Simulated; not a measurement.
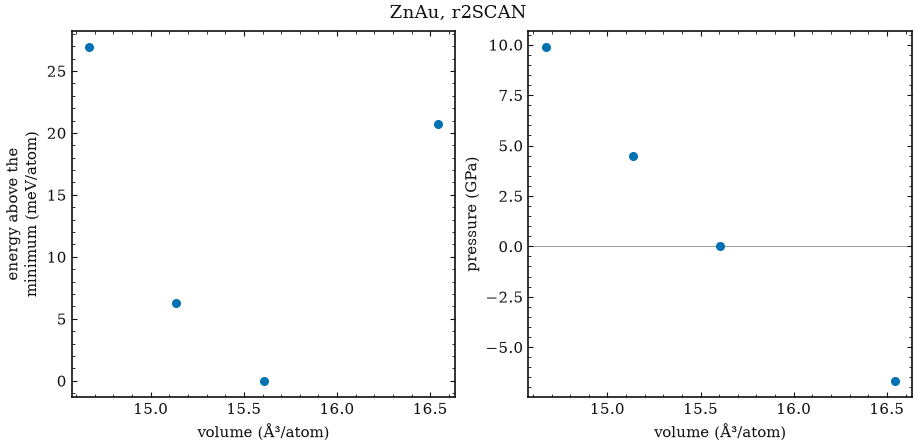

The figure shows the energy above the minimum and pressure against volume for ZnAu, space group Pm-3m (No. 221).

Structure:
```cif
data_structure
_symmetry_space_group_name_H-M 'P 1'
_symmetry_Int_Tables_number 1
_cell_length_a 3.1485
_cell_length_b 3.1485
_cell_length_c 3.1485
_cell_angle_alpha 90.000
_cell_angle_beta 90.000
_cell_angle_gamma 90.000
_cell_volume 31.21
loop_
_atom_site_label
_atom_site_type_symbol
_atom_site_fract_x
_atom_site_fract_y
_atom_site_fract_z
_atom_site_occupancy
Zn1 Zn 0.50000 0.50000 0.50000 1
Au1 Au 0.00000 0.00000 0.00000 1
```

Method: third-order Birch-Murnaghan fit to density functional energies at scaled volumes of the given relaxed cell, shape and atoms relaxed at each volume; energies count from the fitted minimum; plane waves with PAW datasets, Γ-centred k mesh. Level: r2SCAN, no spin polarisation.

```json
{"setting": "wave cutoff", "value": "500 eV"}
{"setting": "k mesh", "value": "14×14×14"}
{"setting": "occupations", "value": "Gaussian"}
{"setting": "smearing width", "value": "0.1 eV"}
```

The point at volume 16.074 Å³/atom is left out of the plot. What does the calculation give there?

| volume (Å³/atom) | energy above the minimum (meV/atom) | pressure (GPa) |
| --- | --- | --- |
| 16.074 | 5.5 | −3.66 |

Wall-clock times with 2 atoms in the input, where recorded: r2SCAN single point (4 runs), 7.2 to 9.2 s each; r2SCAN cell relaxation, 29 s. They ran on one thread of Arm Neoverse V2. Launch command: `dft run input.yaml --threads 1 --pin off --max-ram 2560MiB --backend cpu --events-out ev --progress --plain --runs-dir out`. This isn't a like-for-like benchmark. The hosts were shared, and the program was a development build.
